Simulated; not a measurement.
# BN: a line through a two-coordinate scan, part 2 of 2

How does the energy of BN (R3m, No. 160; 2 atoms in the cell) vary with amplitude of mode 4 (733 cm⁻¹), at amplitude of mode 6 (1401 cm⁻¹) = −0.04 Å?

DFT LDA+D3(BJ), scalar-relativistic, plane waves, PAW. The steps go on from the part before.

## Step 7: The run at (0.042 Å, −0.04 Å)

Contents of input.yaml:

```yaml
crystal:
  lattice:
    - [1.2409123765, 0.7164410946, 2.9814331897]
    - [-1.2409123765, 0.7164410946, 2.9814331897]
    - [0.0, -1.4328821893, 2.9814331897]
  atoms:
    - { symbol: B, position: [-0.0138778694, 0.0140378939, 0.0140378939] }
    - { symbol: "N", position: [0.3431349179, 0.3215907327, 0.3215907327] }
basis:
  ecutwfc: 520.0
kpoints:
  mp_grid: { grid: [12, 12, 12] }
hamiltonian:
  xc: lda
  pseudopotentials: { kind: paw, paw: { folder: soft_1 } }
  dispersion: d3bj
scf:
  occupations: { method: gaussian, width: 0.05 }
output:
  forces: true
  stress: true
  eigenvalues: true
  write_density: true
  write_potential: true
  elf: true
  volumetric_format: npy
```

The run is started by

```sh
$ dft run input.yaml --threads 1 --pin off --max-ram 2048MiB --backend cpu --events-out ev --progress --plain --runs-dir out
```

Standard output, cut to the lines that bear on the results:

```text
[...]
SCF converged after 8 iterations
Free energy (F): -526.519273 eV
[...]
E sigma→0 (E₀):  -526.519273 eV
Fermi energy:    7.605381 eV
[...]
--- Forces (eV/Å), atoms counted from 1 ---
  atom   1  B      2.97990867     1.72045107    -0.85009972
  atom   2  N     -2.97991168    -1.72045281     0.85010351
[...]
--- Stress (GPa, compression-positive) ---
        9.094313       9.563224       2.334608
        9.563224      -1.948346       1.347887
        2.334608       1.347887      -1.927842
  P = ⅓ Tr σ = 1.7394 GPa (17.394 kbar)
--- Band table (eV; the first three rows and the last of 476) ---
  k-point 0: bands = ["-12.0924", "2.3386", "3.8095", "5.4482", "11.5226", "16.5295", "18.6981", "19.2391"]
[...]
```

Wall time 8.8 s (1 thread of Intel Xeon 6975P-C (Granite Rapids), shared host); peak memory 0.43 GiB.

Axes a, b and c in the maps are those of this run's conventional cell (a, b, c = 4.299, 2.482, 3.308 Å).

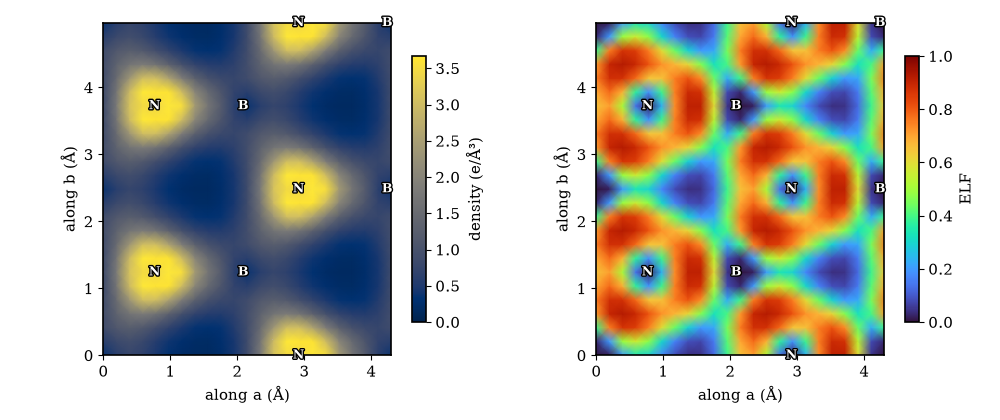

Density (left) and ELF (right) in a lattice plane of the grid's cell (edges 4.30 and 2.48 Å, at 0.014 of the third edge), which holds B and N. Only atoms in the plane are labelled. Both are smooth fields of the valence electrons: close to the nuclei they are not physical.

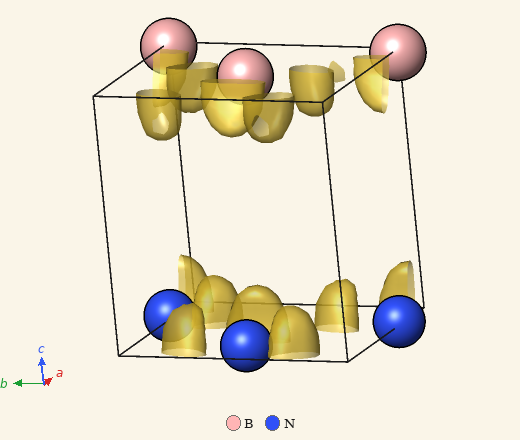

Surface of ELF = 0.85, drawn in one cell.

Outside the cores ELF peaks at 0.93 on the N–B line, 0.7 Å from N.

That is 0.151 eV from the zero.

## Step 8: Changing settings: n_extra_bands 4, ecutwfc left out

Edit input.yaml of step 7 so:

```diff
@@ -8,4 +8,2 @@
     - { symbol: "N", position: [0.3431349179, 0.3215907327, 0.3215907327] }
-basis:
-  ecutwfc: 520.0
 kpoints:
@@ -18,9 +16,6 @@
   occupations: { method: gaussian, width: 0.05 }
+  n_extra_bands: 4
 output:
   forces: true
+  eigenvalues: true
   stress: true
-  eigenvalues: true
-  write_density: true
-  write_potential: true
-  elf: true
-  volumetric_format: npy
```

The run is started by

```sh
$ dft run input.yaml --threads 1 --pin off --max-ram 2048MiB --backend cpu --events-out ev --progress --plain --runs-dir out
```

Standard output, cut to the lines that bear on the results:

```text
Warning: <dir> the record states the generating functional pbe (its physics header spells it `PBE`), which answers neither for hamiltonian.xc's functional nor for the lda family's — results may be inconsistent (PPs are generated against a specific XC)
[...]
Warning: the engine holds no damping parameters fitted to this dispersion correction and functional, so the run takes those fitted to pbe (hamiltonian.dispersion, under Limitations)
Warning: RAYON_NUM_THREADS=1 ignored (pool sized by the plan → 1); use --threads N
scf.n_extra_bands = 4 over 4 filled bands (N_el = 8.0): the run solves 8 bands
[...]
[... 4 set-up lines as earlier in the session ...]
[...]
Crystal: 2 atoms, lattice volume = 15.904 Å³
Basis set: ecut = 420 eV, 303 PW (Γ)
Bands: 8, of which v1, the nominal top of the filled ones, is band 4 counted from 1 (3 counted from 0)
[... 2 set-up lines as earlier in the session ...]
k-points: 476 of 1728 (time reversal used)
[...]
SCF iter   1: F=—  HF=-527.954425 eV  |F-HF|=—  |Δ(HF+E_count)|=         —  Δρ=1.58e-1  dr2=3.75e0  ethr=3.10e-3  ⟨swp⟩=4.2  Hψ=25339  notcnv=0
[...]
SCF iter   8: F=-526.515224 eV  HF=-526.515224 eV  |F-HF|=4.84e-11  |Δ(HF+E_count)|=   3.83e-9  Δρ=1.17e-6  dr2=9.28e-11  ethr=1.73e-10  ⟨swp⟩=1.8  Hψ=12389  notcnv=0
[...]
SCF converged after 8 iterations
Free energy (F): -526.515224 eV
[...]
E sigma→0 (E₀):  -526.515224 eV
Fermi energy:    7.605212 eV
[...]
--- Forces (eV/Å), atoms counted from 1 ---
  atom   1  B      2.98077718     1.72095251    -0.85034470
  atom   2  N     -2.98077993    -1.72095410     0.85034968
[...]
--- Stress (GPa, compression-positive) ---
        9.062627       9.565546       2.335981
        9.565546      -1.982713       1.348679
        2.335981       1.348679      -1.921443
  P = ⅓ Tr σ = 1.7195 GPa (17.195 kbar)
--- Band table (eV; the first three rows and the last of 476) ---
  k-point 0: bands = ["-12.0929", "2.3386", "3.8095", "5.4486", "11.5221", "16.5292", "18.6979", "19.2385"]
[...]
```

Wall time 4.8 s (1 thread of Intel Xeon 6975P-C (Granite Rapids), shared host); peak memory 0.41 GiB.

| run | ending | energy change | pressure (GPa) | gap (eV) | force (eV/Å) | cycles | time |
| --- | --- | --- | --- | --- | --- | --- | --- |
| step 7 | converged | 0 | 1.7 | 3.34 | 3.54 | 8 | 8.8 s |
| variant | converged | +2.0 meV/atom | 1.7 | 3.34 | 3.55 | 8 | 4.8 s |

Changing the cutoff moves the energy by +2.0 meV/atom.

## Step 9: Grid point (0.084 Å, −0.04 Å)

Edit input.yaml of step 7 so:

```diff
@@ -6,4 +6,4 @@
   atoms:
-    - { symbol: B, position: [-0.0138778694, 0.0140378939, 0.0140378939] }
-    - { symbol: "N", position: [0.3431349179, 0.3215907327, 0.3215907327] }
+    - { symbol: B, position: [-0.0091821412, 0.0187336221, 0.0187336221] }
+    - { symbol: "N", position: [0.3395109568, 0.3179667717, 0.3179667717] }
 basis:
@@ -22,5 +22 @@
   eigenvalues: true
-  write_density: true
-  write_potential: true
-  elf: true
-  volumetric_format: npy
```

The run is started by

```sh
$ dft run input.yaml --threads 1 --pin off --max-ram 2048MiB --backend cpu --events-out ev --progress --plain --runs-dir out
```

Standard output, cut to the lines that bear on the results:

```text
Warning: <dir> the record states the generating functional pbe (its physics header spells it `PBE`), which answers neither for hamiltonian.xc's functional nor for the lda family's — results may be inconsistent (PPs are generated against a specific XC)
[...]
Warning: the engine holds no damping parameters fitted to this dispersion correction and functional, so the run takes those fitted to pbe (hamiltonian.dispersion, under Limitations)
Warning: RAYON_NUM_THREADS=1 ignored (pool sized by the plan → 1); use --threads N
[...]
[... 4 set-up lines as earlier in the session ...]
[...]
Crystal: 2 atoms, lattice volume = 15.904 Å³
Basis set: ecut = 520 eV, 419 PW (Γ)
Bands: 8, of which v1, the nominal top of the filled ones, is band 4 counted from 1 (3 counted from 0)
[... 2 set-up lines as earlier in the session ...]
k-points: 476 of 1728 (time reversal used)
[...]
SCF iter   1: F=—  HF=-527.834711 eV  |F-HF|=—  |Δ(HF+E_count)|=         —  Δρ=1.57e-1  dr2=3.70e0  ethr=3.10e-3  ⟨swp⟩=4.2  Hψ=25458  notcnv=0
[...]
SCF iter   8: F=-526.424681 eV  HF=-526.424681 eV  |F-HF|=2.88e-11  |Δ(HF+E_count)|=  4.64e-11  Δρ=8.84e-7  dr2=5.58e-11  ethr=6.38e-11  ⟨swp⟩=1.1  Hψ=11611  notcnv=0
[...]
SCF converged after 8 iterations
Free energy (F): -526.424681 eV
[...]
E sigma→0 (E₀):  -526.424681 eV
Fermi energy:    7.633780 eV
[...]
--- Forces (eV/Å), atoms counted from 1 ---
  atom   1  B      2.86919216     1.65652886    -1.69028111
  atom   2  N     -2.86919422    -1.65653005     1.69028405
[...]
--- Stress (GPa, compression-positive) ---
        7.976745       8.894016       4.323836
        8.894016      -2.293180       2.496368
        4.323836       2.496368      -5.951493
  P = ⅓ Tr σ = -0.0893 GPa (-0.893 kbar)
--- Band table (eV; the first three rows and the last of 476) ---
  k-point 0: bands = ["-12.0551", "2.4394", "3.9685", "5.5773", "11.1409", "16.5220", "18.6058", "19.3264"]
[...]
```

Wall time 6 s (1 thread of Intel Xeon 6975P-C (Granite Rapids), shared host); peak memory 0.45 GiB.

That is 0.245 eV from the zero.

## Step 10: Grid point (0.126 Å, −0.04 Å)

Edit input.yaml of step 9 so:

```diff
@@ -6,4 +6,4 @@
   atoms:
-    - { symbol: B, position: [-0.0091821412, 0.0187336221, 0.0187336221] }
-    - { symbol: "N", position: [0.3395109568, 0.3179667717, 0.3179667717] }
+    - { symbol: B, position: [-0.004486413, 0.0234293503, 0.0234293503] }
+    - { symbol: "N", position: [0.3358869958, 0.3143428107, 0.3143428107] }
 basis:
```

The run is started by

```sh
$ dft run input.yaml --threads 1 --pin off --max-ram 2048MiB --backend cpu --events-out ev --progress --plain --runs-dir out
```

Standard output, cut to the lines that bear on the results:

```text
[...]
SCF converged after 8 iterations
Free energy (F): -526.268035 eV
[...]
E sigma→0 (E₀):  -526.268035 eV
Fermi energy:    7.637345 eV
[...]
--- Forces (eV/Å), atoms counted from 1 ---
  atom   1  B      2.69771824     1.55752835    -2.51726871
  atom   2  N     -2.69771820    -1.55752833     2.51725937
[...]
--- Stress (GPa, compression-positive) ---
        6.298319       7.873889       5.957978
        7.873889      -2.793664       3.439840
        5.957978       3.439840     -12.284394
  P = ⅓ Tr σ = -2.9266 GPa (-29.266 kbar)
--- Band table (eV; the first three rows and the last of 476) ---
  k-point 0: bands = ["-11.9930", "2.5945", "4.2185", "5.7800", "10.5908", "16.5204", "18.5023", "19.4212"]
[...]
```

Run time: 5.6 s. Hardware: 1 thread of Intel Xeon 6975P-C (Granite Rapids), shared host; peak memory 0.46 GiB.

That is 0.402 eV from the zero.

## Step 11: The line in numbers

What follows sums up all 2 parts.

```
amplitude of mode 4 (733 cm⁻¹), largest displacement (Å)  step  energy (eV)  slope (eV per Å)  pressure (GPa)  band gap on the k-mesh (eV)  largest force on an atom (eV/Å)
                                                  −0.126     3        0.414              −4.7           −1.60                         2.79                             4.11
                                                  −0.084     4        0.249              −3.1            0.76                         2.95                             3.76
                                                  −0.042     5        0.151              −1.5            2.15                         3.09                             3.56
                                                   0.000     6        0.119               0.0            2.49                         3.23                             3.49
                                                   0.042     7        0.151               1.5            1.74                         3.34                             3.54
                                                   0.084     9        0.245               3.0           −0.09                         3.44                             3.72
                                                   0.126    10        0.402               4.5           −2.93                         3.53                             4.00
```

Energies count from the relaxed high-symmetry cell. Slopes come from the forces (and the stress, where the cell changes), not from differences of energies.

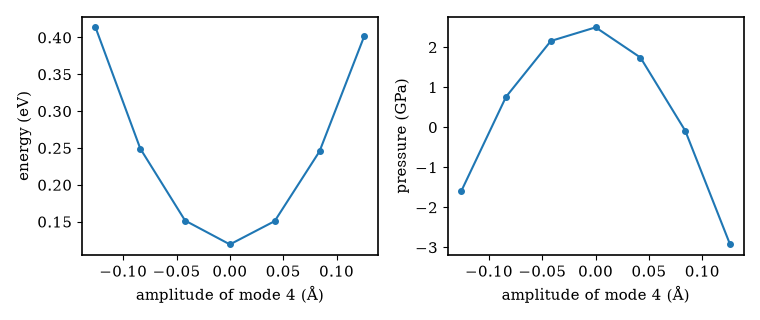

Energy and pressure along the line.

| run | outcome |
| --- | --- |
| step 8, run with n_extra_bands 4, ecutwfc left out (against step 7) | +2.0 meV/atom |

In words: The lowest point of the line is at 0.000 Å, 0.119 eV from the zero. Energies and slopes round the minimum, fitted together, put the minimum at 0.0002 Å, with a curvature of about 36 eV per Å². The highest point computed, at −0.126 Å, lies 0.295 eV above the lowest. This is one cut through a surface in two coordinates; the map's lowest point lies off it. With the other coordinates free, the energies away from the reference would be the same or lower.

The gaps are Kohn-Sham values of a semilocal functional, not quasiparticle or optical gaps. Such gaps usually fall short of the measured ones.
